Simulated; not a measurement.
# Spin waves in YVO₃

YVO₃, orthorhombic, space group Pnma (No. 62), with a = 5.589 Å, b = 7.550 Å and c = 5.282 Å. Magnons computed with PBEsol with a Hubbard term (U − J = 3.2 eV on V, a chosen value on which the result depends), from exchange couplings between the atomic moments.

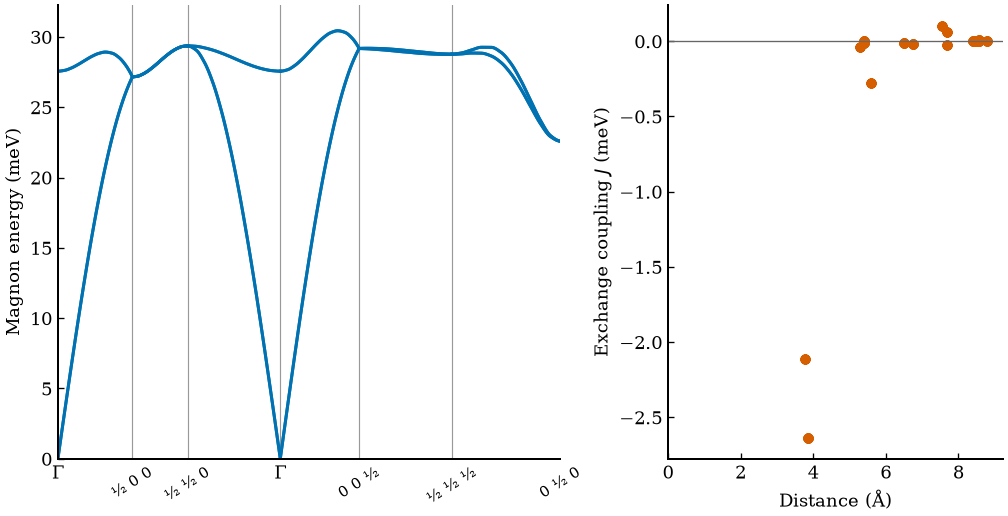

The order computed is antiferromagnetic, with moments of 1.46 μB on V. Of the magnetic orders that were compared for this material it has the lowest energy; the real crystal may still order differently. Four branches, one for each magnetic atom of the cell and coinciding in pairs, reach up to 30.4 meV, between (0, 0, ½) and Γ, about 27 % of the way from (0, 0, ½). From Γ towards (½, 0, 0) the energy starts out roughly in proportion to the wavevector, as it should in an antiferromagnet. The right-hand panel shows the strongest couplings. The largest, −2.6 meV between V atoms 3.84 Å apart, favours antiparallel moments. Energies are minus the sum of J e·e′ over all pairs, each counted twice, with unit vectors e. Points other than Γ are given in units of the reciprocal lattice vectors of the cell. The energy of a magnon is set by couplings divided by the moment that turns. Here that is 1.9 μB an atom, more than the 1.5 μB inside the region counted as the atom: part of the spin density lies outside it. The calculation knows no magnetic anisotropy, which would open a small gap at Γ.

Measured cost: 36 s on 1 × NVIDIA GB200 with 32 threads of Arm Neoverse V2, shared host (SCF, exchange couplings and bands, from a saved state, PBEsol+U, spin-polarised, YVO3, 20 atoms, k-mesh 6×4×6, cutoff 420 eV). The earlier runs whose files it reads are not counted.
